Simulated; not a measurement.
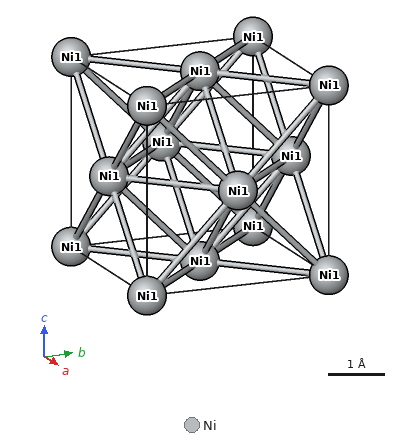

Fig. 1: The structure (ball-and-stick view of the cell 4 times as large as that of the calculation, set on its symmetry axes, seen slightly off an axis; atoms are numbered from 1 in the order of the input). Near neighbours in the crystal (not all of them lie inside the picture): Ni has 12 Ni at 2.49 Å.

Single-point calculation, with input and output: Ni

Ni (1 atom in the cell), computed with DFT PBEsol, scalar-relativistic, plane waves, PAW, spin-polarised.

The structure derives from an entry of the Crystallography Open Database. Figures and captions count atoms from 1; the log counts them from 0 in places.

**Input file**
```yaml
crystal:
  lattice:
    - [0.0, 1.761935, 1.761935]
    - [1.761935, 0.0, 1.761935]
    - [1.761935, 1.761935, 0.0]
  atoms:
    - { symbol: Ni, position: [0.0, 0.0, 0.0], spin: 0.64 }
magnetization:
  spin_polarized: true
basis:
  ecutwfc: 420
  fft_grid_basis: typed
kpoints:
  mp_grid: { grid: [16, 16, 16] }
hamiltonian:
  xc: pbesol
scf:
  occupations: { method: gaussian, width: 0.05 }
output:
  forces: true
  stress: true
  eigenvalues: true
  bader: true
  write_density: true
  volumetric_format: npy
  populations: true
```

Run on 2 threads of Intel Xeon @ 2.50GHz (Skylake/Cascade Lake), 32 GiB of memory available, shared host.

Launch command:
```bash
dft run input.yaml --threads 2 --pin off --max-ram 4096MiB --backend cpu --events-out ev --progress --plain --runs-dir out
```

**What the program printed**
```
Engine: dft, x86_64-unknown-linux-gnu
Pseudopotentials: kind: paw
Pseudopotential: Ni, paw, valence charge 18, recommended cutoff 420 eV (normal), Ni.paw
Functional definition: PBEsol
  exchange = pbesol_x
  correlation = pbesol_c
Crystal: 1 atoms, lattice volume = 10.940 Å³
Basis set: ecut = 420 eV, 181 PW (Γ), exchange–correlation on 36×36×36 points (8 copies of the dense FFT grid, shifted against one another)
Bands: 14, of which v1, the nominal top of the filled ones, is band 9 counted from 1 (8 counted from 0)
Symmetry: 48 space group operations
Space group: Fm-3m (ITA 225), of the structure as read, at distance tolerance 2.2e-5 Å
Magnetic group: BNS 225.116 (UNI 1618), of the structure as read, at distance tolerance 2.2e-5 Å
k-points: 145 of 4096
Non-local potential: Ni, projectors of the file, l = 0: 3, l = 1: 2, l = 2: 3, l = 3: 1
PAW form: soft (Blöchl's): semilocal exchange-correlation on the pseudo side does not see the compensation charge
PAW frozen core: Ni, regenerated for the run's functional, and the local potential with it (the file was generated under x = pbe(κ = 0.804, μ = 0.2195149727645171), c = pbe(β = 0.06672455060314922))
PAW one-centre angular grid: Ni, 590 points (default); XC on 64 Gauss nodes
Initial density: superposition of atomic densities (chi_scale 0.1, normalization cell)
Starting moments: Σ|m| = 0.64 μB on 1 of 1 site
Initial wavefunctions: pseudopotential atomic-orbital guess
Functional: x = pbesol(κ = 0.804, μ = 0.12345679012345678), c = pbesol(β = 0.046)
SCF iter   1: F=—  HF=-5804.408491 eV  |F-HF|=—  |Δ(HF+E_count)|=         —  Δρ=1.17e-1 (↑1.41e-2 ↓1.17e-1)  dr2=9.83e-1  dr2_m=3.23e-1  M=0.864 μB ∫|m|=0.922 μB  β_m=0.30  ethr=3.10e-3  ⟨swp⟩=5.7  Hψ=21240  notcnv=0
Mixer restart at iter 1: flushing history
preconditioner: auto → none  [metal: Δε(μ)=0.010 eV  Ē_g=15.789 eV  σ=0.050 eV  W_gap=0.11  n_scr=0 (ndim 8)  ℏωp=35.5 eV  f_vac=0.000  D(μ)=1.81/eV (n_scr^D=26)]
SCF iter   2: F=—  HF=-5804.109260 eV  |F-HF|=—  |Δ(HF+E_count)|=   2.99e-1  Δρ=7.12e-2 (↑7.12e-2 ↓1.66e-2)  dr2=3.61e-1  dr2_m=9.39e-2  M=0.797 μB ∫|m|=0.854 μB  β_m=0.27  ethr=3.10e-3  ⟨swp⟩=2.9  Hψ=9574  notcnv=0  defer=175
SCF iter   3: F=—  HF=-5804.347201 eV  |F-HF|=—  |Δ(HF+E_count)|=   2.38e-1  Δρ=3.53e-2 (↑3.53e-2 ↓1.96e-2)  dr2=1.76e-2  dr2_m=6.94e-2  M=0.802 μB ∫|m|=0.866 μB  β_m=0.49  ethr=2.00e-3  ⟨swp⟩=2.4  Hψ=6882  notcnv=0  defer=175
SCF iter   4: F=—  HF=-5804.863145 eV  |F-HF|=—  |Δ(HF+E_count)|=   5.16e-1  Δρ=2.71e-2 (↑5.65e-3 ↓2.71e-2)  dr2=4.29e-2  dr2_m=2.21e-2  M=0.655 μB ∫|m|=0.740 μB  β_m=0.66  ethr=9.78e-5  ⟨swp⟩=2.4  Hψ=8505  notcnv=0  defer=176
SCF iter   5: F=—  HF=-5804.906690 eV  |F-HF|=—  |Δ(HF+E_count)|=   4.35e-2  Δρ=2.84e-2 (↑8.45e-3 ↓2.84e-2)  dr2=8.04e-2  dr2_m=1.23e-2  M=0.615 μB ∫|m|=0.699 μB  β_m=0.31  ethr=9.78e-5  ⟨swp⟩=1.3  Hψ=5695  notcnv=0  defer=171
SCF iter   6: F=—  HF=-5804.876569 eV  |F-HF|=—  |Δ(HF+E_count)|=   3.01e-2  Δρ=5.76e-3 (↑5.76e-3 ↓3.61e-3)  dr2=7.80e-4  dr2_m=1.68e-3  M=0.629 μB ∫|m|=0.710 μB  β_m=0.63  ethr=9.78e-5  ⟨swp⟩=2.2  Hψ=6461  notcnv=0  defer=171
SCF iter   7: F=—  HF=-5804.955228 eV  |F-HF|=—  |Δ(HF+E_count)|=   7.87e-2  Δρ=1.06e-2 (↑1.00e-2 ↓1.06e-2)  dr2=2.52e-5  dr2_m=1.06e-2  M=0.600 μB ∫|m|=0.683 μB  β_m=0.63  ethr=4.34e-6  ⟨swp⟩=2.0  Hψ=8499  notcnv=0  defer=171
SCF iter   8: F=—  HF=-5804.955017 eV  |F-HF|=—  |Δ(HF+E_count)|=   2.11e-4  Δρ=7.29e-3 (↑7.29e-3 ↓7.11e-3)  dr2=2.80e-6  dr2_m=5.20e-3  M=0.600 μB ∫|m|=0.684 μB  β_m=0.48  ethr=1.40e-7  ⟨swp⟩=2.1  Hψ=6213  notcnv=0  defer=171
SCF iter   9: F=—  HF=-5804.954674 eV  |F-HF|=—  |Δ(HF+E_count)|=   3.43e-4  Δρ=1.45e-3 (↑1.45e-3 ↓1.16e-3)  dr2=6.16e-6  dr2_m=1.71e-4  M=0.601 μB ∫|m|=0.687 μB  β_m=0.74  ethr=1.56e-8  ⟨swp⟩=2.1  Hψ=6846  notcnv=0  defer=171
SCF iter  10: F=—  HF=-5804.954663 eV  |F-HF|=—  |Δ(HF+E_count)|=   1.07e-5  Δρ=1.27e-4 (↑1.10e-4 ↓1.27e-4)  dr2=3.65e-6  dr2_m=1.24e-8  M=0.601 μB ∫|m|=0.687 μB  β_m=0.87  ethr=1.56e-8  ⟨swp⟩=2.3  Hψ=5982  notcnv=0  defer=171
SCF iter  11: F=—  HF=-5804.954666 eV  |F-HF|=—  |Δ(HF+E_count)|=   3.09e-6  Δρ=4.65e-5 (↑4.27e-5 ↓4.65e-5)  dr2=5.14e-7  dr2_m=8.72e-10  M=0.601 μB ∫|m|=0.687 μB  β_m=0.93  ethr=1.56e-8  ⟨swp⟩=2.3  Hψ=5155  notcnv=0  defer=171
SCF iter  12: F=—  HF=-5804.954667 eV  |F-HF|=—  |Δ(HF+E_count)|=   1.43e-7  Δρ=5.33e-6 (↑1.61e-6 ↓5.33e-6)  dr2=3.10e-9  dr2_m=3.57e-10  M=0.601 μB ∫|m|=0.687 μB  β_m=0.97  ethr=2.86e-9  ⟨swp⟩=2.4  Hψ=5318  notcnv=0  defer=171
SCF iter  13: F=-5804.954667 eV  HF=-5804.954667 eV  |F-HF|=2.18e-10  |Δ(HF+E_count)|=   1.13e-9  Δρ=1.26e-6 (↑7.48e-7 ↓1.26e-6)  dr2=2.68e-10  dr2_m=7.48e-12  M=0.601 μB ∫|m|=0.687 μB  ethr=1.72e-11  ⟨swp⟩=3.6  Hψ=14419  notcnv=0
SCF 1 converged in 13 iterations: F = -5804.954667 eV  dr2 = 2.68e-10
  greatest PAW one-centre occupation: 1.001 electrons in one spin orbital (limit 2), on the Ni atom at site 0 (counted from 0), in its partial waves of l = 1
```

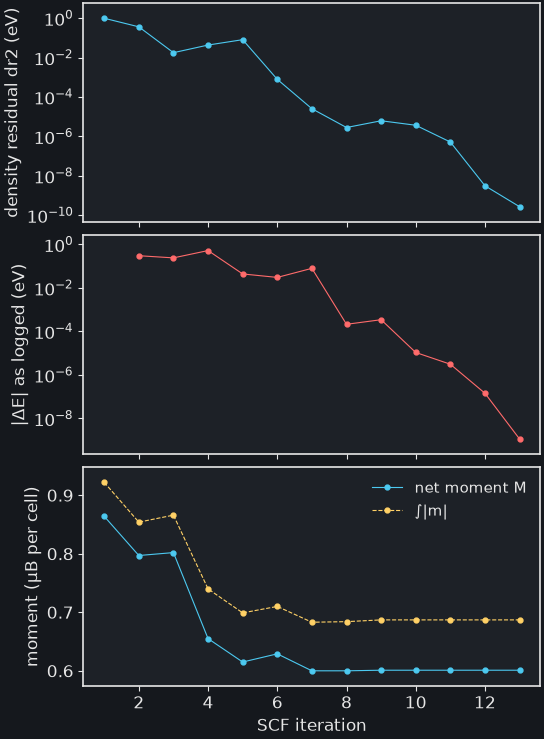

Fig. 2: Convergence of the self-consistent field: density residual dr2, size of the energy change and magnetic moment against the SCF iteration. The residual falls unevenly and jumps up by a factor of two or more 2 times on the way down. The net moment goes from 0.9 to 0.6 μB per cell.

```
SCF converged after 13 iterations
Magnetization: 0.6012 μB (9.3006 up, 8.6994 down)
Absolute magnetization: 0.6879 μB (∫|ρ↑−ρ↓|, with the PAW one-centre terms)
Spin contamination: 0.0060 ħ² per cell (⟨S²⟩ above its minimum at these occupations)
Per-site moments (μB) at R_I (Å): [(0.6377595997386936, 1.0278478538706837)]
Free energy (F): -5804.954667 eV
Harris-Foulkes:  -5804.954667 eV  (|F-HF|=2.18e-10)
Internal energy: -5804.952517 eV  (E = F + TS)
E sigma→0 (E₀):  -5804.953592 eV
Entropy (-TS):   -0.002150 eV (-2.150 meV/atom)
Fermi energy:    17.887331 eV
--- Per-component energies (eV) ---
  E_band       = -288.020314
  E_kinetic    = 282.163825
  E_local      = -3444.679365  (includes V_loc(G=0)·N_el)
  E_nonlocal   = 636.359543
  E_hartree    = 1435.089853
  E_xc         = -84.319524
  E_vxc        = -109.117378  (∫ρ·V_xc dr)
  E_paw        = -1594.663265  (= ΣΔE_a)
  E_vpaw       = -522.925962  (= ΣTr[D̂ρ^β])
  E_aug_tail   = 0.000572  (compensation charges beyond the density's cutoff)
  E_ewald      = -3035.101444
  E_core_change = 0.197289  (= ΣΔE_core)
  E_smearing   = -0.002150  (= −TS)
  E_closure    = 0.000000  (closes the sum)
  Σ components = -5804.954667   (vs F -5804.954667, Δ=0.00e0)
--- Forces (eV/Å), atoms counted from 1 ---
  atom   1  Ni    -0.00000000     0.00000000     0.00000000
  max |Σ_I F_I| component: 5.14e-32 eV/Å
--- Stress (GPa, compression-positive) ---
      -10.934936       0.000000       0.000000
       -0.000000     -10.934936      -0.000000
        0.000000       0.000000     -10.934936
  P = ⅓ Tr σ = -10.9349 GPa (-109.349 kbar)
--- Band table (eV; the first three rows and the last of 290) ---
  k-point 0 ↑: bands = ["-85.4539", "-45.8571", "-45.8571", "-45.8571", "8.7432", "15.4507", "15.4507", "15.4507", "16.6294", "16.6294", "41.2756", "45.1984", "45.1984", "45.1984"]
  k-point 1 ↑: bands = ["-85.4527", "-45.8655", "-45.8583", "-45.8583", "8.8956", "15.4108", "15.4850", "15.4850", "16.6148", "16.6148", "40.7550", "43.3798", "44.7868", "44.7868"]
  k-point 2 ↑: bands = ["-85.4491", "-45.8891", "-45.8617", "-45.8617", "9.3442", "15.3057", "15.5716", "15.5716", "16.5869", "16.5869", "38.3964", "42.3194", "44.0828", "44.0828"]
  k-point 144 ↓: bands = ["-84.6121", "-45.2263", "-45.2263", "-45.1637", "14.4769", "15.3635", "15.3635", "17.1226", "18.2446", "25.6585", "25.6585", "27.9059", "28.8923", "47.8702"]
--- Löwdin populations: 1 site ---
  site symbol       q [e]    m [muB]
     0     Ni     17.7753     0.6298
  spilling = 0.012484 (of n_electrons = 18.000000)
--- Bader charges: 1 site ---
  site symbol  charge [e]  shift [e]    m [muB]
     0     Ni      0.0000     0.0000     0.6012
  estimated error of the sums over rays = 1.7e-7 e
```

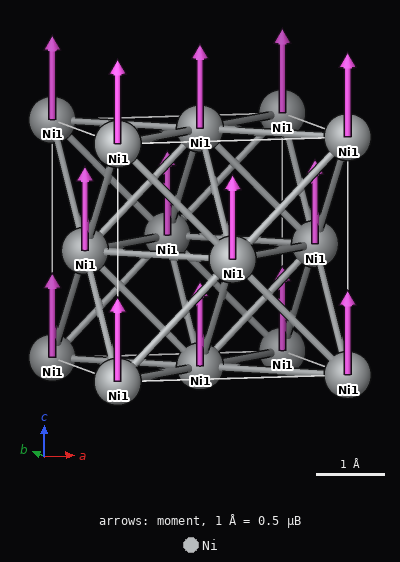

Fig. 3: Magnetic moments of the sites as pink arrows (ball-and-stick view of the cell 4 times as large as that of the calculation, set on its symmetry axes, seen slightly off an axis; atoms are numbered from 1 in the order of the input); small moments hardly show. The run is collinear, so the axis drawn is arbitrary. Site moments: Ni1 (0.64 μB). They are counted near the atoms and needn't add up to the moment of the cell.

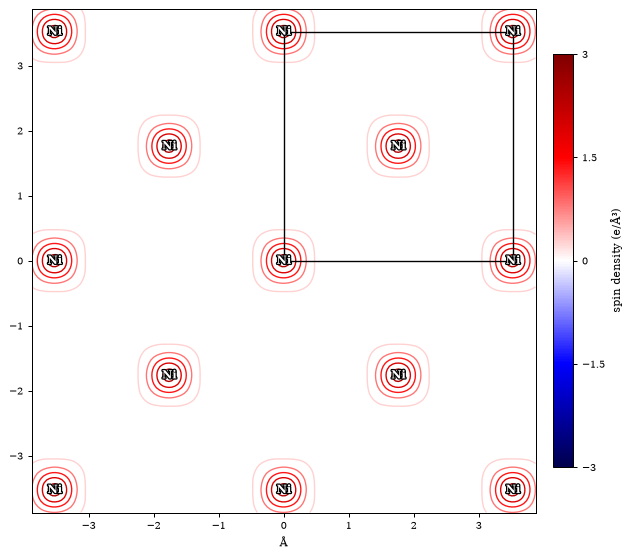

Fig. 4: Magnetisation density (up minus down) on the (010) plane of the conventional cell. The section cuts through Ni sites. The cell of the calculation (1 atoms) carries 0.6 μB net. The fields are those of the smooth PAW valence density.

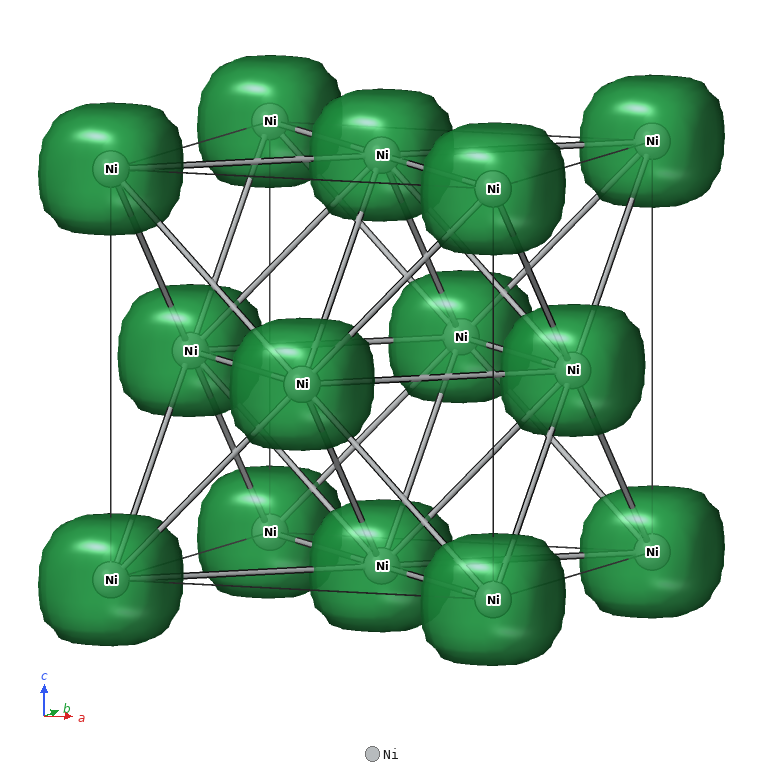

Fig. 5: Isosurfaces of the magnetisation density (up minus down) at +0.15 (green) and −0.15 e/Å³ (red), seen slightly off an axis. Sticks mark near contacts. The outline is the cell set on symmetry axes. The cell of the calculation (1 atoms) carries 0.6 μB net. Only one sign reaches the isovalue.

**Key numbers**

```json
{"quantity": "outcome", "value": "converged"}
{"quantity": "space group (tolerance 0.01 Å)", "value": "Fm-3m (225)"}
{"quantity": "electrons treated", "value": "18"}
{"quantity": "free energy", "value": "−5804.9547 eV"}
{"quantity": "Fermi energy", "value": "17.887 eV"}
{"quantity": "gap on the k-point mesh", "value": "none (metallic)"}
{"quantity": "net moment of the cell", "value": "0.60 μB"}
{"quantity": "integrated absolute moment", "value": "0.69 μB"}
{"quantity": "pressure", "value": "−10.93 GPa"}
{"quantity": "largest force (length of the vector)", "value": "under 0.001 eV/Å"}
{"quantity": "wall time", "value": "7.6 s (CPU time 14 s)"}
{"quantity": "peak memory", "value": "0.38 GiB"}
```

The cell is under a tension of 10.9 GPa at this level, so it is not at its equilibrium volume.
